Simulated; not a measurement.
# Cu3Au-type CuAu3, size series (48 atoms): cheaper and dearer calculations compared, part 2 of 2

Aim: see how far forces, energy and pressure of Cu3Au-type CuAu3, size series (48 atoms) move when the settings change, and what each change costs. A setting counts as converged where the r.m.s. difference of forces stays under 1 % of the r.m.s. force.

Kohn-Sham DFT, PBE, PAW (set soft_2, large core), plane waves.

The cell: 12 Cu and 36 Au. The levels lack spin–orbit coupling.

So far. Step 3 (Γ point alone): Forces differ from the reference by 90 meV/Å r.m.s., 11 % of their size, far over a tolerance of 1 %; the energy by +30 meV/atom and the pressure by -0.040 GPa. The setting is coarser than the default on purpose. Step 4 (Support functions medium): Forces differ from the reference by 2.5 meV/Å r.m.s., 0.30 % of their size, well within a tolerance of 1 %; the energy by -3.1 meV/atom.

### 5. Cutoff 300 eV

A lower cutoff means fewer plane waves; the question is what that does to the forces. It goes from 420 to 300 eV.

This step: Kohn-Sham DFT, PBE, PAW (set soft_2, large core), plane waves.

input.yaml

```yaml
crystal:
  lattice:
    - [7.96, 0.0, 0.0]
    - [0.0, 7.96, 0.0]
    - [0.0, 0.0, 11.94]
  atoms:
    [... the 48 atom lines of step 2 ...]
kpoints:
  mp_grid: { grid: [3, 3, 2] }
hamiltonian:
  xc: pbe
  pseudopotentials: { kind: paw, core: large }
scf:
  occupations: { method: fermi_dirac, width: 0.1 }
output:
  forces: true
  stress: true
  populations: intrinsic
  dos:
    method: { smearing: { sigma: 0.1 } }
    de: 0.1
    projected: { site_lists: { Au: [Au], Cu: [Cu] } }
  eigenvalues: true
basis:
  ecutwfc: "300 eV"
```

Command:

```
> dft run input.yaml --threads 4 --pin off --max-ram 8192MiB --backend cpu --events-out ev --progress --plain --runs-dir out
```

Numbers of over 12 decimals in the logs are rounded to 6 here.

Output:

```text
Warning: basis.ecutwfc = 300 eV is below the records' recommended 420 eV, and the density's cutoff is lower with it unless basis.ecutrho_ratio is high enough to keep the records' density cutoff: compare with a run at a higher cutoff
[...]
Crystal: 48 atoms, lattice volume = 756.538 Å³
Basis set: ecut = 300 eV, 8913 PW (Γ), exchange–correlation on 90×90×144 points (8 copies of the dense FFT grid, shifted against one another)
Bands: 375, of which v1, the nominal top of the filled ones, is band 312 counted from 1 (311 counted from 0)
Symmetry: 1 space group operations
[...]
k-points: 10 of 18 (time reversal used)
[...]
SCF iter   1: F=—  HF=-461153.179434 eV  |F-HF|=—  |Δ(HF+E_count)|=         —  Δρ=1.34e-1  dr2=1.87e2  ethr=3.10e-3  ⟨swp⟩=5.0  Hψ=14865  notcnv=0  defer=234
[...]
SCF iter  14: F=-461107.214220 eV  HF=-461107.214220 eV  |F-HF|=1.03e-8  |Δ(HF+E_count)|=   1.98e-8  Δρ=7.10e-7  dr2=1.23e-8  ethr=1.60e-11  ⟨swp⟩=3.0  Hψ=9884  notcnv=0
SCF 1 converged in 14 iterations: F = -461107.214220 eV  dr2 = 1.23e-8
[...]
SCF converged after 14 iterations
Free energy (F): -461107.214220 eV
[...]
Internal energy: -461106.700455 eV  (E = F + TS)
E sigma→0 (E₀):  -461106.957338 eV
Entropy (-TS):   -0.513765 eV (-10.703 meV/atom)
Fermi energy:    16.154073 eV
[...]
--- Forces (eV/Å), atoms counted from 1 ---
  atom   1  Cu    -0.34320391    -0.17670335    -0.41448054
  atom   2  Au    -1.09536673     0.74981190     0.86178889
  atom   3  Au     0.08453458    -2.54733895    -0.58912678
  atom   4  Au     0.08919016     0.44488036    -1.31773779
  atom   5  Cu     0.91645922     0.99752569     0.72680735
  atom   6  Au    -0.50662869    -0.78662731     0.08268200
  atom   7  Au    -2.28151936     0.98257670     0.00875221
  atom   8  Au    -0.12730289     1.21201796     0.78816828
  atom   9  Cu    -0.16434840    -0.17540204    -0.46703655
  atom  10  Au    -0.50704423     0.97974651     0.23542681
  atom  11  Au     0.91847336    -0.90534905     0.73066319
  atom  12  Au    -0.42498636    -0.40609980    -0.88305277
  atom  13  Cu     0.76148147    -0.50559492     0.16216926
  atom  14  Au     2.03383599    -0.74455491     0.50316797
[...]
atom  47  Au    -0.29055432    -1.58408066    -2.05029078
  atom  48  Au     0.55402317    -0.17215703    -0.33207646
  max |Σ_I F_I| component: 4.60e-6 eV/Å
--- Stress (GPa, compression-positive) ---
       11.712925      -0.404642       0.037539
       -0.404642      12.219012       0.482013
        0.037539       0.482013      11.535961
  P = ⅓ Tr σ = 11.8226 GPa (118.226 kbar)
--- Band table (eV; the first three rows and the last of 10) ---
[...]
--- intrinsic populations: 48 sites ---
  site symbol       q [e]
     0     Cu     18.9599
     1     Au     11.0021
     2     Au     11.0051
[...]
47     Au     11.0196
  spilling = -0.000000 (of n_electrons = 624.000000)
```

Wall time 3.2 min (4 threads of Arm Neoverse V2, shared host); peak memory 3.9 GiB.

The program notes that the cutoff lies under the one recommended for these potentials.

Forces differ from the reference by 29 meV/Å r.m.s., 3.4 % of their size, over a tolerance of 1 %; the energy by +128 meV/atom and the pressure by +0.054 GPa. The setting is coarser than the default on purpose.

### 6. All settings compared

Each row is set against the plane-wave reference (Kohn-Sham DFT, PBE, PAW (set soft_2, large core), plane waves; r.m.s. force component 0.845 eV/Å). Energies are set beside the reference only for runs with its functional, potentials and electron count. The program adds a Pulay correction for the finite basis to its stress, so pressure follows the cutoff otherwise than in a code without one. Times are for 4 threads of Arm Neoverse V2, shared host. The reference's time includes the DOS, ELF and grids, which some other runs skip.

| run | Δ force, r.m.s. (meV/Å) | share of r.m.s. force (%) | Δ energy (meV/atom) | Δ pressure (GPa) | cycles | time | host memory (GiB) |
| --- | --- | --- | --- | --- | --- | --- | --- |
| reference | - | - | - | - | 14 | 5.1 min | 5.6 |
| Γ point alone | 90.2 | 10.7 | 30.2 | -0.0401 | 15 | 13 s | 1.1 |
| support functions medium | 2.53 | 0.299 | -3.14 | 0.0179 | 20 | 9.9 min | 2.7 |
| cutoff 300 eV | 28.9 | 3.42 | 128 | 0.0536 | 14 | 3.2 min | 3.9 |

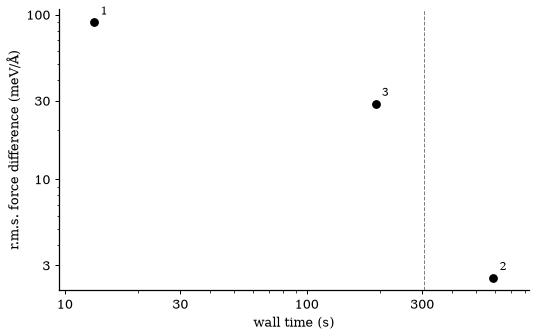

Force difference from the reference against wall time; the dashed line marks the reference's time. Points: 1 Γ point alone; 2 support functions medium; 3 cutoff 300 eV.

### 7. The reference in detail

The comparisons rest on this run, so its electronic structure is set out here.

Length of the force by element:

| element | coordination | atoms | mean length of the force (eV/Å) | spread | least | most |
| --- | --- | --- | --- | --- | --- | --- |
| Au | all | 36 | 1.49 | 0.625 | 0.532 | 3.11 |
| Cu | all | 12 | 0.798 | 0.307 | 0.399 | 1.46 |

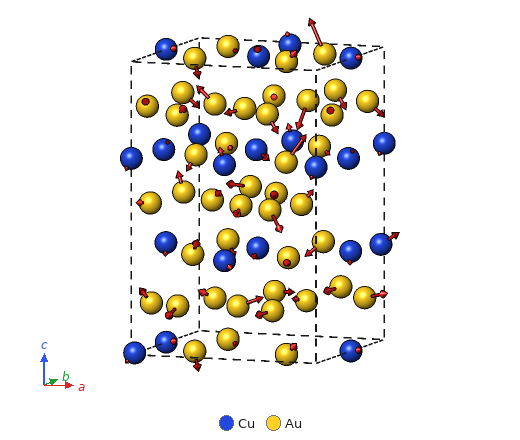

Forces as arrows; the longest in the cell is 3.11 eV/Å. Some periodic images of atoms are drawn too.

Density of states as counts of states in windows of 1 eV (from the Fermi level), total and the larger projections:

| from (eV) | to (eV) | total | Au d | Cu d | Au s |
| --- | --- | --- | --- | --- | --- |
| -14 | -11 | 0.0 | 0.0 | 0.0 | 0.0 |
| -11 | -10 | 0.1 | 0.0 | 0.0 | 0.0 |
| -10 | -9 | 2.8 | 0.1 | 0.0 | 2.2 |
| -9 | -8 | 6.3 | 0.7 | 0.0 | 4.7 |
| -8 | -7 | 21.5 | 12.1 | 0.4 | 7.7 |
| -7 | -6 | 75.0 | 61.4 | 2.4 | 7.6 |
| -6 | -5 | 70.8 | 64.1 | 2.3 | 3.0 |
| -5 | -4 | 81.7 | 70.8 | 5.8 | 3.5 |
| -4 | -3 | 87.9 | 72.4 | 11.2 | 3.0 |
| -3 | -2 | 81.1 | 35.9 | 40.5 | 1.7 |
| -2 | -1 | 87.9 | 30.2 | 53.1 | 2.9 |
| -1 | 0 | 13.2 | 3.2 | 2.5 | 3.7 |
| 0 | 1 | 11.8 | 2.7 | 0.6 | 4.6 |
| 1 | 2 | 13.0 | 1.8 | 0.5 | 4.3 |
| 2 | 3 | 11.7 | 1.1 | 0.2 | 4.0 |
| 3 | 4 | 15.6 | 1.1 | 0.2 | 5.8 |
| 4 | 5 | 16.0 | 0.7 | 0.1 | 3.3 |

The stored curve holds about 528 of the 624 electrons; the rest, give or take the few that broadening carries across the Fermi level, lie in deeper levels below its range.

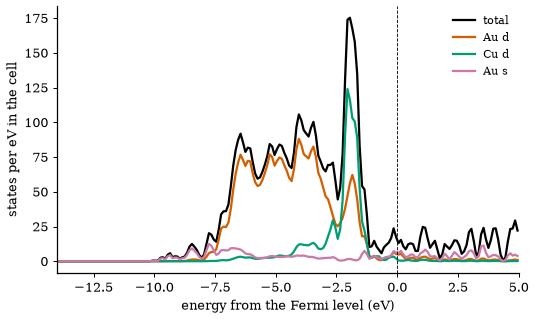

Total and projected density of states, with the broadening of the input.

The levels nearest the highest filled one (over half full), pooled over k-points and spins:

| level less the highest filled one (eV) | occupation |
| --- | --- |
| -0.0212 | 1.42 |
| -0.0198 | 1.41 |
| -0.0196 | 1.41 |
| -0.0105 | 1.37 |
| -0.0098 | 1.37 |
| 0 | 1.33 |
| 0.0685 | 0.997 |
| 0.111 | 0.787 |
| 0.117 | 0.761 |
| 0.120 | 0.746 |
| 0.127 | 0.711 |
| 0.148 | 0.621 |

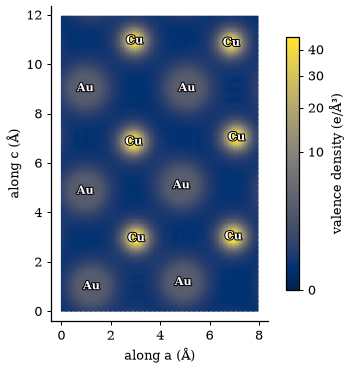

Valence density in the ac plane at fractional y = 0.002, with atoms of Cu and Au within 0.2 Å of it. It is the smooth field of the valence electrons, not physical close to the nuclei. The map starts off the cell's origin, so that atoms lie inside it. The colour scale is stretched toward low values.

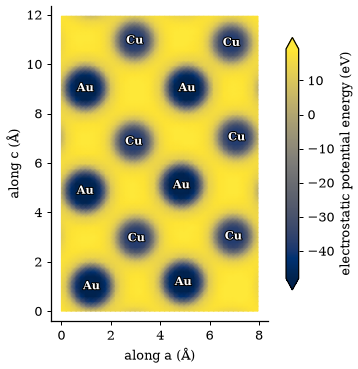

Electrostatic potential energy in the ac plane at fractional y = 0.002, with atoms of Cu and Au within 0.2 Å of it. With pseudopotentials it is smooth inside the atoms' cores, unlike the true potential. The map starts off the cell's origin, so that atoms lie inside it.

### 8. Distances and neighbours

Bonds and neighbours are counted at the geometry of the runs.

Density 17.2 g/cm³, 15.76 Å³ an atom.

g(r), total and by pair (bins of 0.2 Å):

| r (Å) | total | Au-Au | Au-Cu | Cu-Cu |
| --- | --- | --- | --- | --- |
| 2.50 | 0.36 | 0.28 | 0.54 | 0.00 |
| 2.70 | 4.07 | 3.57 | 5.48 | 0.00 |
| 2.90 | 4.59 | 4.25 | 5.86 | 0.00 |
| 3.10 | 0.51 | 0.35 | 0.83 | 0.00 |
| 3.30 | 0.00 | 0.00 | 0.00 | 0.00 |
| 3.50 | 0.00 | 0.00 | 0.00 | 0.00 |
| 3.70 | 0.17 | 0.20 | 0.00 | 0.88 |
| 3.90 | 1.21 | 1.71 | 0.00 | 3.88 |
| 4.10 | 0.91 | 1.15 | 0.00 | 4.29 |
| 4.30 | 0.09 | 0.10 | 0.00 | 0.47 |
| 4.50 | 0.10 | 0.07 | 0.17 | 0.00 |
| 4.70 | 1.65 | 1.47 | 2.20 | 0.00 |
| 4.90 | 3.66 | 3.23 | 4.92 | 0.00 |
| 5.10 | 0.92 | 0.87 | 1.14 | 0.00 |
| 5.30 | 0.10 | 0.15 | 0.03 | 0.14 |
| 5.50 | 0.95 | 1.26 | 0.00 | 3.98 |
| 5.70 | 1.13 | 1.48 | 0.00 | 4.78 |
| 5.90 | 0.21 | 0.28 | 0.02 | 0.61 |
| 6.10 | 0.83 | 0.71 | 1.13 | 0.00 |
| 6.30 | 2.30 | 2.13 | 2.96 | 0.00 |
| 6.50 | 0.67 | 0.54 | 0.97 | 0.00 |
| 6.70 | 0.24 | 0.32 | 0.00 | 0.92 |
| 6.90 | 0.62 | 0.83 | 0.00 | 2.46 |
| 7.10 | 0.31 | 0.36 | 0.15 | 0.84 |
| 7.30 | 1.83 | 1.65 | 2.40 | 0.00 |
| 7.50 | 2.97 | 2.63 | 3.97 | 0.00 |
| 7.70 | 0.53 | 0.47 | 0.71 | 0.00 |
| 7.90 | 0.49 | 0.65 | 0.00 | 2.05 |

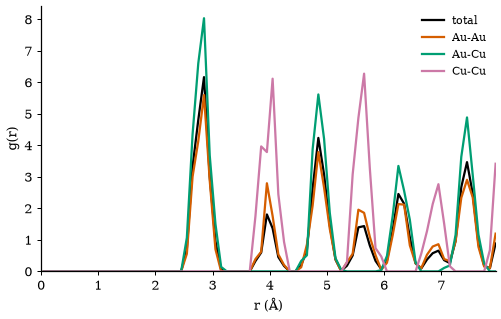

Pair distribution functions.

Local excerpt of 13 atoms (numbers count through the whole input) about Au40, which bears the longest force; x, y, z are measured from there.

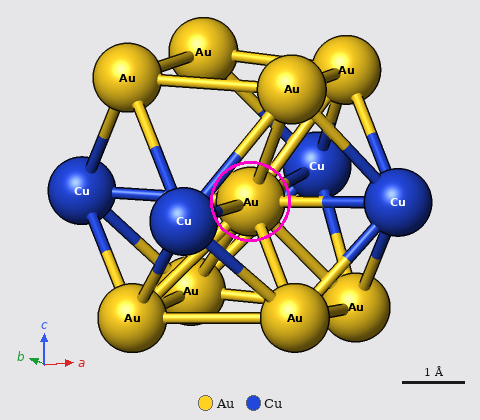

The atoms of the table, within 3.1 Å (arrows a, b, c point along x, y, z); some may hide others; the central atom is ringed.

| atom | x | y | z | distance (Å) | Fx | Fy | Fz (eV/Å) |
| --- | --- | --- | --- | --- | --- | --- | --- |
| Au40 | 0.00 | 0.00 | 0.00 | 0.00 | -1.54 | 0.79 | 2.59 |
| Au47 | 0.00 | -1.97 | -1.65 | 2.57 | -0.27 | -1.56 | -1.99 |
| Au22 | 1.84 | 0.00 | -1.85 | 2.61 | 1.01 | 0.19 | -0.93 |
| Au35 | -0.27 | 1.98 | -1.73 | 2.64 | 0.84 | -0.35 | -1.15 |
| Cu13 | 1.83 | -1.92 | 0.15 | 2.66 | 0.72 | -0.48 | 0.15 |
| Au14 | 1.70 | 0.06 | 2.08 | 2.68 | 1.99 | -0.71 | 0.50 |
| Au46 | -2.13 | -0.15 | -1.79 | 2.79 | -0.25 | 0.68 | -0.16 |
| Cu1 | 1.96 | 2.02 | 0.21 | 2.82 | -0.31 | -0.16 | -0.38 |
| Au39 | -0.06 | -1.98 | 2.12 | 2.91 | -0.84 | 0.19 | 0.04 |
| Cu25 | -2.21 | 1.92 | 0.04 | 2.93 | -0.08 | -0.13 | 0.53 |
| Au27 | -0.05 | 2.00 | 2.20 | 2.97 | -1.55 | 0.84 | -0.54 |
| Cu37 | -2.04 | -2.21 | 0.08 | 3.01 | -0.43 | 0.90 | 0.44 |
| Au38 | -2.16 | 0.00 | 2.16 | 3.06 | 1.01 | 0.57 | -0.07 |

### 9. What came out

```
free energy per atom        : -9606.5282 eV/atom
density                     : 17.24 g/cm³
pressure                    : 11.77 GPa
r.m.s. force component      : 0.845 eV/Å
wall time of the 4 DFT runs : 18 min
```

No finished run tests a higher cutoff or a denser k-mesh on its own, so convergence there is open, and in a cell without a clear gap sampling can be the largest error. Of the numerical variants, support functions medium (0.30 %) stays within 1 % of the reference; cutoff 300 eV (3.4 %) and Γ point alone (11 %) lie over 1 %. At 48 atoms the run with support functions medium takes roughly 1.9 times the time of plane waves (whose run also made extra analyses, so the like-for-like ratio is larger), in 20 SCF cycles against 14. Differences between support functions and plane waves include what basis error the plane-wave run still has.

58 levels are partly filled, by over 2 % (on the run's k-points), as in a metal.

Caveats: The geometry starts from published positions, was displaced at random and isn't relaxed at this level: its force components are 0.85 eV/Å r.m.s. The pressure of 12 GPa means that a free cell would grow at this level.

[Logs are printed without paths, hosts, clocks, repeated set-up lines and the standing remarks that a program may print on its own settings, such as how far it seeks lower states.]

[Hosts, paths, dates, database ids (printed as entryN), source tags and the programs' standing remarks are cut or masked in the printed files.]
